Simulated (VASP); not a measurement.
# Electron bands of MnAlGe by spin

MnAlGe in the tetragonal space group P4/nmm, with a = 3.840 Å and c = 5.830 Å. Calculated in VASP with the PBEsol functional (6 × 6 × 4 k-points). The cell of 6 atoms carries a moment of 3.56 μB. Zero is the Fermi level, the same for both spins.

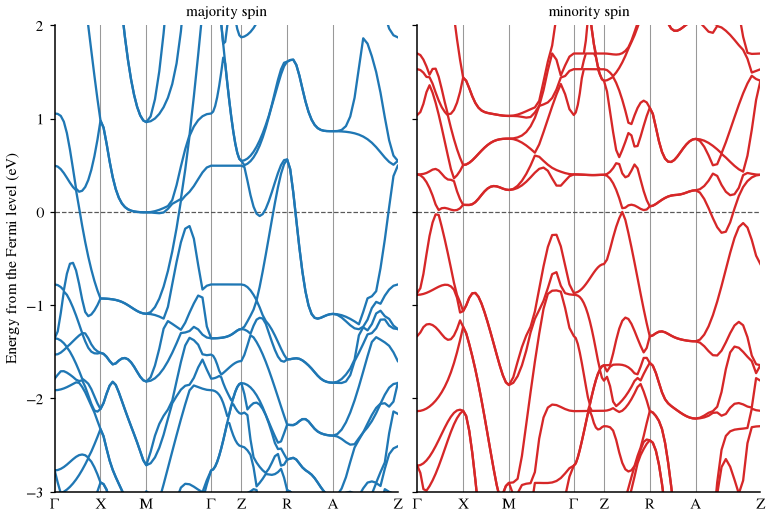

Three majority bands cross the Fermi level. One minority band crosses the Fermi level. The bands are those of this one magnetic state; whether another order of the moments lies lower isn't tested here. Spin–orbit coupling isn't included.

Cost of the run (VASP, SCF and bands, PBEsol, spin-polarised, MnAlGe, 6 atoms, k-mesh 6×6×4, cutoff 410 eV): 1.7 min of wall time on 8 MPI ranks of Intel Xeon Platinum 8488C (Sapphire Rapids), shared host.
